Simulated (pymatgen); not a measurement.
# CaCo₂As₂: X-ray and neutron lines compared

CaCo₂As₂ in the tetragonal space group I4/mmm, with a = 4.009 Å and c = 10.094 Å (computed by DFT). The two patterns below are simulations from the same structure, for X-rays of 0.1173 Å and neutrons of 1.494 Å (without magnetic scattering). The axis Q = 4π sin θ/λ doesn’t depend on the wavelength, so lines of the same planes stand at the same place.

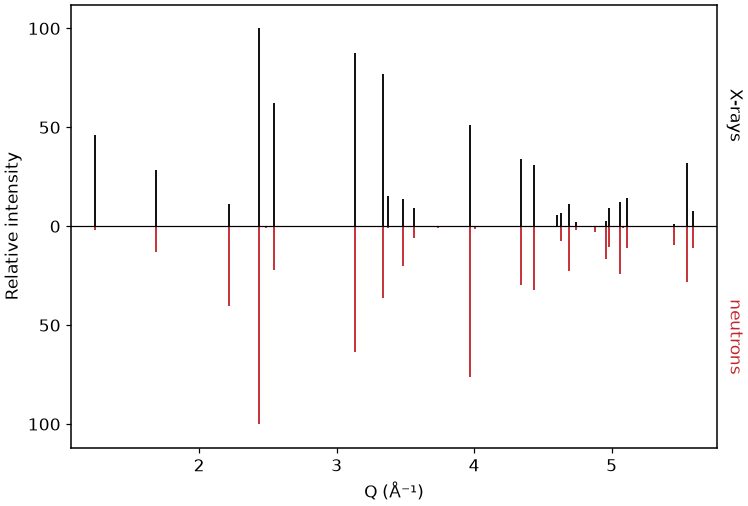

(103), at d = 2.577 Å, is the strongest line with both in the range shown. (110) goes from 11 % with X-rays to 40 % with neutrons. (002) goes from 46 % with X-rays to 2 % with neutrons. X-rays scatter from electrons, so As with 33 of them outweighs Ca with 20, and the atoms' scattering falls off towards high Q. Neutrons scatter from nuclei, without such a fall-off, and with scattering lengths that have nothing to do with the number of electrons: 6.6 fm for As, 2.5 fm for Co and 4.7 fm for Ca. The X-ray pattern was computed with the atoms at rest, the neutron pattern with B factors of 0.5 to 0.7 Å². Both patterns are scaled to their strongest line in the range shown; lines under about 0.5 % are missing.

Measured cost of the runs behind these results (pymatgen, CaCo2As2), all on 1 thread of Intel Xeon Platinum 8259CL at 2.50GHz (Skylake/Cascade Lake), shared host:

| run | wall time |
| --- | --- |
| X-ray powder pattern | 1.7 s |
| neutron powder pattern | 1.9 s |
